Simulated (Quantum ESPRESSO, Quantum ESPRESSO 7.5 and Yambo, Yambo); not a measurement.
**Beyond one shot: BN (P6_3/mmc)**

How far does self-consistency move the gap of BN (P6_3/mmc)?

Main program and level: Quantum ESPRESSO 7.5 and Yambo 5.3.0; PBE and many-body steps on it, plane waves.

**The experiments to reproduce.**

- Gap 5.98 eV: direct gap suggested from cathodoluminescence and absorption; cathodoluminescence and optical absorption; bulk crystal (high-quality single crystal, earlier work) (quoted in “Near band gap photoluminescence properties of hexagonal boron nitride”, 2008, arxiv:0804.2760).

## Step 1: The structure

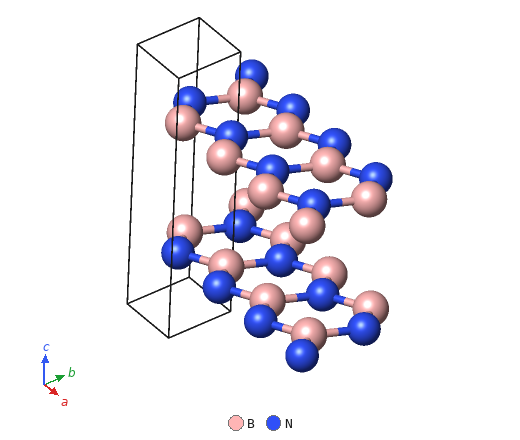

Start, viewed slightly off an axis; boron pink, nitrogen blue. 4×2×1 cells are drawn.

Coordinates:

```cif
data_structure
_symmetry_space_group_name_H-M 'P 1'
_symmetry_Int_Tables_number 1
_cell_length_a 2.5040
_cell_length_b 2.5040
_cell_length_c 6.6612
_cell_angle_alpha 90.000
_cell_angle_beta 90.000
_cell_angle_gamma 120.000
_cell_volume 36.17
loop_
_atom_site_label
_atom_site_type_symbol
_atom_site_fract_x
_atom_site_fract_y
_atom_site_fract_z
_atom_site_occupancy
B1 B 0.33333 0.66667 0.25000 1
B2 B 0.66667 0.33333 0.75000 1
N3 N 0.33333 0.66667 0.75000 1
N4 N 0.66667 0.33333 0.25000 1
```

The cell and positions come from the Crystallography Open Database and are kept as given unless a step says otherwise.

## Step 2: Empty states on the mesh, 6×6×2 mesh, 90 bands

This step: Quantum ESPRESSO 7.5; DFT, PBE, plane waves, norm-conserving pseudopotentials.

The sums over transitions need many empty states on a uniform mesh; this step solves for them.

File pw.in:

```
&control
  calculation = 'nscf'
  prefix = 'x'
  outdir = 'o'
  pseudo_dir = 'pseudo'
/
&system
  ibrav = 0
  nat = 4
  ntyp = 2
  ecutwfc = 72.0
  nbnd = 90
  force_symmorphic = .true.
/
&electrons
  conv_thr = 1e-9
  electron_maxstep = 80
  diago_full_acc = .true.
  diago_thr_init = 5e-6
/
ATOMIC_SPECIES
  B 10.81 B.upf
  N 14.007 N.upf
CELL_PARAMETERS angstrom
  2.5039900000 0.0000000000 0.0000000000
  -1.2519950000 2.1685189508 0.0000000000
  0.0000000000 0.0000000000 6.6612000000
ATOMIC_POSITIONS crystal
  B 0.3333333333 0.6666666667 0.2500000000
  B 0.6666666667 0.3333333333 0.7500000000
  N 0.3333333333 0.6666666667 0.7500000000
  N 0.6666666667 0.3333333333 0.2500000000
K_POINTS automatic
  6 6 2 0 0 0
```

Command:

```
OMP_NUM_THREADS=1 mpirun -n 8 pw.x -nk 4 -in pw.in > pw.out
```

Log:

```text
Program PWSCF v.7.5 starts

     This program is part of the open-source Quantum ESPRESSO suite
     for quantum simulation of materials; please cite
         "P. Giannozzi et al., J. Phys.:Condens. Matter 21 395502 (2009);
         "P. Giannozzi et al., J. Phys.:Condens. Matter 29 465901 (2017);
         "P. Giannozzi et al., J. Chem. Phys. 152 154105 (2020);
     in publications or presentations arising from this work. More details at

     Atomic positions and unit cell read from directory:
     o/x.save/

     Message from routine setup:
[...]
98.9302  98.9302

          k = 0.0000 0.1925 0.0000 (  2533 PWs)   bands (ev):

[...]
85.4592  85.6248  86.7855  87.9078  88.2001  88.5944  88.7066  89.6955
    90.5161  91.2107  92.6745  93.3327  94.6897  94.9386  97.7736  97.8364
    97.9892  98.2630

          k = 0.0000 0.1925-0.1880 (  2542 PWs)   bands (ev):

     [... further k-points ...]

     highest occupied, lowest unoccupied level (ev):     4.6985    9.0127

     XML data file, pseudopotentials, collected wavefunctions

=------------------------------------------------------------------------------=
   JOB DONE.
=------------------------------------------------------------------------------=
```

Wall time 4.1 s (8 MPI ranks of Arm Neoverse V1, shared host); peak memory 0.41 GiB.

Numbers from this step:

| Property | Result |
| --- | --- |
| gap | 4.314 eV |
| k of the valence top | 0.3333, 0.3333, -0.5 |
| k of the conduction bottom | 0, -0.5, 0 |
| least direct gap | 4.670 eV |
| k points computed | 14 |
| lowest point of the top converged band, above the valence top | 87.1117 eV |

On this mesh the gap is 4.314 eV.

The density comes from a self-consistent run that is not shown.

## Step 3: Conversion and set-up

This step: Yambo 5.3.0; conversion and set-up on PBE, plane waves, norm-conserving pseudopotentials.

The states are converted to the many-body program's format and the q mesh is built.

Command:

```
(cd o/x.save; p2y > p2y.log; mv SAVE ../..); yambo > setup.log
```

Log:

```text
 Yambo, version 5.3.0

 [02] CORE Variables Setup
 =========================

  [02.01] Unit cells
  ==================

  Cell kind             :  HCP
  Atoms in the cell     :  B  N
  number of B  atoms    :  2
  number of N  atoms    :  2

  List of atomic masses
  Mass of B     :  10.81000
  Mass of N     :  14.00700

  List of atomic coordinates    : [cc]
  B1       : -0.23659E-09   2.7319       3.1470      order 1
  B2       :  2.365928  1.365969  9.440883  order 2
  N1       : -0.23659E-09   2.7319       9.4409      order 3
[...]
Q [ 1]         [rlu]:  0.000000  0.000000  0.000000
 Q [ 2]         [rlu]:  0.000000  0.000000 -0.500000
 Q [ 3]         [rlu]:  0.45246E-17  0.16667       0.0000
[...]
Q [ 8]         [rlu]: -0.13574E-16 -0.50000     -0.50000
 Q [ 9]         [rlu]:  0.166667  0.166667  0.000000
 Q [10]         [rlu]:  0.166667  0.166667 -0.500000
 Q [11]         [rlu]:  0.166667  0.333333  0.000000
 Q [12]         [rlu]:  0.166667  0.333333 -0.500000
 Q [13]         [rlu]:  0.333333  0.333333  0.000000
 Q [14]         [rlu]:  0.333333  0.333333 -0.500000

  [03.01] X indexes
  =================

   [03.01.01] Sigma indexes
   ========================

 [06] Game Over & Game summary
```

## Step 4: G0W0

Now the one-shot GW correction: screening in the RPA, then the self-energy of the levels asked for.

This step: G0W0 on PBE, plane waves, norm-conserving pseudopotentials.

File gw1.in:

```
HF_and_locXC
gw0
dyson
ppa
em1d
rim_cut
RandQpts= 1000000
RandGvec= 1 RL
EXXRLvcs= 72 Ry
VXCRLvcs= 288 Ry
Chimod= "HARTREE"
% BndsRnXp
 1 | 90 |
%
NGsBlkXp= 12 Ry
% LongDrXp
 1 | 1 | 1 |
%
% GbndRnge
 1 | 90 |
%
DysSolver= "n"
ExtendOut
PPAPntXp= 27.21138 eV
% QPkrange
 14 | 14 | 7 | 10 |
 7 | 7 | 7 | 10 |
 1 | 1 | 7 | 10 |
%
```

Command:

```
OMP_NUM_THREADS=1 mpirun -n 8 yambo -F gw1.in -J gw1 -C gw1 > gw1.log
```

Log:

```text
 Yambo, version 5.3.0

 [02] CORE Variables Setup
 =========================

  [... cell, symmetries and grids as in the set-up ...]

  [02.05] Energies & Occupations
  ==============================

  [X] === General ===
  [X] Electronic Temperature                        :  0.000000  0.000000 [eV K]
  [X] Bosonic    Temperature                        :  0.000000  0.000000 [eV K]
  [X] Finite Temperature mode                       : no
  [X] El. density                                   :  0.44236E+24 [cm-3]
  [X] Fermi Level                                   :  4.698540 [eV]

  [X] === Gaps and Widths ===
  [X] Conduction Band Min                           :  4.314168 [eV]
  [X] Valence Band Max                              :  0.000000 [eV]
  [X] Filled Bands                                  :   8
  [X] Empty Bands                                   :    9   90
  [X] Direct Gap                                    :  4.669583 [eV]
  [X] Direct Gap localized at k                     :  14
  [X] Indirect Gap                                  :  4.314168 [eV]
  [X] Indirect Gap between kpts                     :  14   7
  [X] Last valence band width                       :  3.190979 [eV]
  [X] 1st conduction band width                     :  3.840423 [eV]

 [03] Transferred momenta grid and indexing
 ==========================================

 IBZ Q-points                                      :  14
 BZ  Q-points                                      :   72

 K/Q-points units:
 rlu = crystal or reduced units; cc = cartesian coordinates; iku = interal k-units

 Q [ 1]         [rlu]:  0.000000  0.000000  0.000000
 Q [ 2]         [rlu]:  0.000000  0.000000 -0.500000
 Q [ 3]         [rlu]:  0.45246E-17  0.16667       0.0000
 Q [ 4]         [rlu]:  0.45246E-17  0.16667     -0.50000
 Q [ 5]         [rlu]:  0.90491E-17  0.33333       0.0000
 Q [ 6]         [rlu]:  0.90491E-17  0.33333     -0.50000
 Q [ 7]         [rlu]: -0.13574E-16 -0.50000       0.0000
 Q [ 8]         [rlu]: -0.13574E-16 -0.50000     -0.50000
 Q [ 9]         [rlu]:  0.166667  0.166667  0.000000
 Q [10]         [rlu]:  0.166667  0.166667 -0.500000
 Q [11]         [rlu]:  0.166667  0.333333  0.000000
 Q [12]         [rlu]:  0.166667  0.333333 -0.500000
 Q [13]         [rlu]:  0.333333  0.333333  0.000000
 Q [14]         [rlu]:  0.333333  0.333333 -0.500000

 [04] Coloumb potential Random Integration (RIM)
 ===============================================

  [04.01] RIM initialization
  ==========================

  * Diagonal components only detected *

  8 x (sBL volume)        :  0.112915 [a.u.]
  sBZ random points       :  1000000
  Points outside the sBZ  :   7981908
  RL volume               :  1.016236 [a.u.]
  Integrated volume       :  1.018540 [a.u.]

  [04.02] RIM integrals
  =====================

  Gamma point sphere radius             :  0.087673 [a.u.]
  Points outside the sphere             :   800056
  [Int_sBZ(q=0) 1/q^2]*(Vol_sBZ)^(-1/3) =:  7.718302
                                 should be <:  7.795600

  Summary of Coulomb integrals for non-metallic bands |Q|[au] RIM/Bare

  Q [1] 0.100000E-4 0.990085 * Q [2] 0.249574 1.075393
  Q [3] 0.255544 1.053879 * Q [4] 0.357197 1.052688
  Q [9] 0.442616 1.021893 * Q [10] 0.508130 1.021750
  Q [5] 0.511089 1.016956 * Q [6] 0.568770 1.016958
  Q [11] 0.676107 1.010896 * Q [12] 0.720700 1.010784
  Q [7] 0.766633 1.008740 * Q [8] 0.806234 1.008615
  Q [13] 0.885232 1.007388 * Q [14] 0.919741 1.007309

 [05] Dipoles
 ============

  [05.01] Setup: observables and procedures
  =========================================

 [06] Dynamic Dielectric Matrix (PPA)
 ====================================

 [SLK-Inversion]  Pools        :  2
 [SLK-Inversion]  BLACS grid   :  2  2

 [WR./gw1//ndb.pp]---------------------------------------------------------------
  Brillouin Zone Q/K grids (IBZ/BZ)                :   14   72   14   72
  RL vectors                                       :   3391 [WF]
  Coulomb cutoff potential                         : none
[...]
X poles                                          :  100.0000 [o/o]
  RL vectors in the sum                            :   3391
  [r,Vnl] included                                 : yes
  Field direction                                  :  0.577350E-5  0.577350E-5  0.577350E-5
  BZ energy Double Grid                            : no
  BZ energy DbGd points                            : 0
  BZ Q point size factor                           : -1.000000
  X Optical Averaged directions                    : none

 [07] Local Exchange-Correlation + Non-Local Fock
 ================================================

 [VXC] Plane waves :  20149
 [EXS] Plane waves :  2483

 QP @ state[ 1 ] K range:  1  1
 QP @ state[ 1 ] b range:   7  10
 QP @ state[ 2 ] K range:   7   7
 QP @ state[ 2 ] b range:   7  10
 QP @ state[ 3 ] K range:  14  14
 QP @ state[ 3 ] b range:   7  10

 [xc] Functional : Perdew, Burke & Ernzerhof(X)+Perdew, Burke & Ernzerhof(C)
 [xc] LIBXC used to calculate xc functional
  PP Number of Atomic Species                      :  2
  NLCC RL compoments                               :  20149
  PP Number of Atomic Species                      :  2
  NLCC RL compoments                               :  20149

 [xc] E_xc :  -7.384421 [Ha]
      E_xc :  -14.76884 [Ry]

  Local XC kind (lXC) : Perdew, Burke & Ernzerhof(X)+Perdew, Burke & Ernzerhof(C)
  Non-Local XC kind (nlXC) : Hartree-Fock

  Corrections @ K [1] :  [eV]
 <7|nlXC|7> = -22.66614 -0.12283E-16 <7|lXC|7> = -18.42829  0.37763E-15
 <8|nlXC|8> = -22.66610  0.16423E-16 <8|lXC|8> = -18.42829 -0.37763E-15
 <9|nlXC|9> = -4.450486 -0.10194E-18 <9|lXC|9> = -8.606222  0.37763E-15
 <10|nlXC|10> = -7.111861 -0.18262E-17 <10|lXC|10> = -13.67039  0.18882E-15

  Corrections @ K [7] :  [eV]
 <7|nlXC|7> = -18.53789 -0.15402E-16 <7|lXC|7> = -14.85874 -0.94408E-16
 <8|nlXC|8> = -19.83873 -0.25561E-16 <8|lXC|8> = -16.38987 -0.14161E-15
[...]
Corrections @ K [14] :  [eV]
[...]
<8|nlXC|8> = -19.84799 -0.28938E-17 <8|lXC|8> = -16.63093 -0.37763E-15
 <9|nlXC|9> = -5.650221  0.88292E-18 <9|lXC|9> = -10.92031 -0.11580E-15
 <10|nlXC|10> = -5.649610  0.43360E-17 <10|lXC|10> = -10.92031 -0.94408E-16

  [07.01] Hartree-Fock occupations report
  =======================================

  [Hartree-Fock] === General ===
  [Hartree-Fock] Electronic Temperature             :  0.000000  0.000000 [eV K]
  [Hartree-Fock] Bosonic    Temperature             :  0.000000  0.000000 [eV K]
  [Hartree-Fock] Finite Temperature mode            : no
  [Hartree-Fock] El. density                        :  0.44236E+24 [cm-3]
  [Hartree-Fock] Fermi Level                        :  4.698540 [eV]

  [Hartree-Fock] === Gaps and Widths ===
  [Hartree-Fock] Conduction Band Min                :  4.771949 [eV]
  [Hartree-Fock] Valence Band Max                   : -0.076747 [eV]
  [Hartree-Fock] Filled Bands                       :   8
  [Hartree-Fock] Empty Bands                        :    9   90
  [Hartree-Fock] Direct Gap                         :  4.953954 [eV]
  [Hartree-Fock] Direct Gap localized at k          :  13
  [Hartree-Fock] Indirect Gap                       :  4.848696 [eV]
  [Hartree-Fock] Indirect Gap between kpts          :  13   8
  [Hartree-Fock] Last valence band width            :  5.467195 [eV]
  [Hartree-Fock] 1st conduction band width          :  5.167728 [eV]

 [08] Dyson equation: Newton solver
 ==================================

  [08.01] G0W0 (W PPA)
  ====================

  [  GW  ] Bands range     :    1   90
  [GW/PPA] G damping       :  0.100000 [eV]

  QP @ state[ 1 ] K range:  1  1
  QP @ state[ 1 ] b range:   7  10
  QP @ state[ 2 ] K range:   7   7
  QP @ state[ 2 ] b range:   7  10
  QP @ state[ 3 ] K range:  14  14
  QP @ state[ 3 ] b range:   7  10

   Sc/G bands                                       :    1   90
   Sc/G damping                                     :  0.100000 ev
   Sc bands terminator                              : no
   Sx RL components                                 :  2483

   QP @ state[ 1 ] K range                          :  1  1
   QP @ state[ 1 ] b range                          :   7  10
   QP @ state[ 2 ] K range                          :   7   7
   QP @ state[ 2 ] b range                          :   7  10
   QP @ state[ 3 ] K range                          :  14  14
   QP @ state[ 3 ] b range                          :   7  10
   GF energies kind                                 : Perdew, Burke & Ernzerhof(X)+Perdew, Burke & Ernzerhof(C)
   GF WF`s kind                                     : Perdew, Burke & Ernzerhof(X)+Perdew, Burke & Ernzerhof(C)
   Xs energies kind                                 : Perdew, Burke & Ernzerhof(X)+Perdew, Burke & Ernzerhof(C)
   Xs WF`s kind                                     : Perdew, Burke & Ernzerhof(X)+Perdew, Burke & Ernzerhof(C)

 [11] Game Over & Game summary
```

Numbers from this step:

```
G0W0 gap on the points computed              : 5.636 eV
starting gap on the mesh                     : 4.314 eV
k of the valence top                         : 0.3333, 0.3333, -0.5
k of the conduction bottom                   : 0, -0.5, 0
least direct G0W0 gap on the computed points : 6.119 eV
Z at the valence top                         : 0.8067
Z at the conduction bottom                   : 0.8403
```

The gap on the mesh goes from 4.31 eV to 5.64 eV, a correction of +1.32 eV.

## Step 5: evGW0, cycle 1

This step: evGW0 on PBE, plane waves, norm-conserving pseudopotentials.

gw3.in, as its differences from gw1.in of step 4:

```diff
@@ -25,5 +25,4 @@
 % QPkrange
- 14 | 14 | 7 | 10 |
- 7 | 7 | 7 | 10 |
- 1 | 1 | 7 | 10 |
+ 1 | 14 | 3 | 14 |
 %
+GfnQPdb= "E < ./gw2/ndb.QP"
```

Command:

```
OMP_NUM_THREADS=1 mpirun -n 8 yambo -F gw3.in -J gw3,gw1_W -C gw3 > gw3.log
```

Log:

```text
 Yambo, version 5.3.0

 [02] CORE Variables Setup
 =========================

  [... cell, symmetries and grids as in the set-up ...]

  [02.05] Energies & Occupations
  ==============================

  [X] === General ===
  [X] Electronic Temperature                        :  0.000000  0.000000 [eV K]
  [X] Bosonic    Temperature                        :  0.000000  0.000000 [eV K]
  [X] Finite Temperature mode                       : no
  [X] El. density                                   :  0.44236E+24 [cm-3]
  [X] Fermi Level                                   :  4.698540 [eV]

  [X] === Gaps and Widths ===
  [X] Conduction Band Min                           :  4.314168 [eV]
  [X] Valence Band Max                              :  0.000000 [eV]
  [X] Filled Bands                                  :   8
  [X] Empty Bands                                   :    9   90
  [X] Direct Gap                                    :  4.669583 [eV]
  [X] Direct Gap localized at k                     :  14
  [X] Indirect Gap                                  :  4.314168 [eV]
  [X] Indirect Gap between kpts                     :  14   7
  [X] Last valence band width                       :  3.190979 [eV]
  [X] 1st conduction band width                     :  3.840423 [eV]

 [03] Transferred momenta grid and indexing
 ==========================================

 IBZ Q-points                                      :  14
 BZ  Q-points                                      :   72

 K/Q-points units:
 rlu = crystal or reduced units; cc = cartesian coordinates; iku = interal k-units

 Q [ 1]         [rlu]:  0.000000  0.000000  0.000000
 Q [ 2]         [rlu]:  0.000000  0.000000 -0.500000
 Q [ 3]         [rlu]:  0.45246E-17  0.16667       0.0000
[...]
[G+QP] Direct Gap                                 :  6.119189 [eV]
  [G+QP] Direct Gap localized at k                  :  14
  [G+QP] Indirect Gap                               :  5.636204 [eV]
  [G+QP] Indirect Gap between kpts                  :  14   7
  [G+QP] Last valence band width                    :  3.712130 [eV]
  [G+QP] 1st conduction band width                  :  4.176826 [eV]

  [coarse-grid] Minimum Bare Gap        [ev]:  4.314168
  [coarse-grid] Minimum Gap Correction  [ev]:  1.322036

  Eqp @ K [ 1]
  -19.91793 -19.59703  -7.05611  -4.65474  -1.57725  -1.57676  -1.53167  -1.53115
    6.16038  12.22063  14.08143  14.08135  14.23485  14.23513  14.06514  14.86486
  Eqp @ K [ 2]
  -19.76257 -19.76257  -5.97466  -5.97451  -1.55465  -1.55410  -1.55475  -1.55417
[...]
Eqp @ K [ 3]
[...]
Eqp @ K [ 8]
[...]
Eqp @ K [ 9]
[...]
6.38892   6.38886  11.85912  14.94550  14.94575  15.49596  18.79015  20.07937
    6.11919   6.11938  13.13062  13.13133  15.80478  15.80654  19.77106  19.77106

 [07] Dipoles
 ============

  [07.01] Setup: observables and procedures
  =========================================

 [08] Dynamic Dielectric Matrix (PPA)
 ====================================

   Sc/G bands                                       :    1   90
   Sc/G damping                                     :  0.100000 ev
   Sc bands terminator                              : no
   Sx RL components                                 :  2483

   QP @ state[ 1 ] K range                          :   1  14
   QP @ state[ 1 ] b range                          :   3  14
   GF energies kind                                 : Perdew, Burke & Ernzerhof(X)+Perdew, Burke & Ernzerhof(C)+ E < ./gw2/ndb.QP + @E Fit
   GF WF`s kind                                     : Perdew, Burke & Ernzerhof(X)+Perdew, Burke & Ernzerhof(C)
   Xs energies kind                                 : Perdew, Burke & Ernzerhof(X)+Perdew, Burke & Ernzerhof(C)
   Xs WF`s kind                                     : Perdew, Burke & Ernzerhof(X)+Perdew, Burke & Ernzerhof(C)

 [13] Game Over & Game summary
```

This step gave:

```
quasiparticle gap on the mesh                         : 5.809 eV
gap of the density functional on the mesh             : 4.314 eV
k of the valence top                                  : 0.3333, 0.3333, -0.5
k of the conduction bottom                            : 0, -0.5, 0
least direct quasiparticle gap on the computed points : 6.312 eV
Z at the valence top                                  : 0.8120
Z at the conduction bottom                            : 0.8530
```

Against G0W0 in Yambo (6×6×2 mesh, 90 bands, screening to 163.3 eV, Godby-Needs plasmon pole), the gap moves by +0.173 eV.

The program's own table gives 6.003 eV, which is too large where the input levels are shifted: this version takes Σc at the unshifted level E₀, yet steps from the shifted one. The value above is the Newton step from E₀, E₀ + Z(Σc + Σx − Vxc), rebuilt from the printed columns.

(Continued in part 2 of 2.)

[Paths, hosts, dates, memory and timing lines, banners, echoed tables and standing remarks are left out of the program output.]

[Logs are printed without paths, hosts, clocks, repeated set-up lines and the standing remarks that a program may print on its own settings, such as how far it seeks lower states.]

[Runs of the session that timed out or met a known fault of the program may be left out.]

[Hosts, paths, dates, database ids (printed as entryN), source tags and the programs' standing remarks are cut or masked in the printed files.]
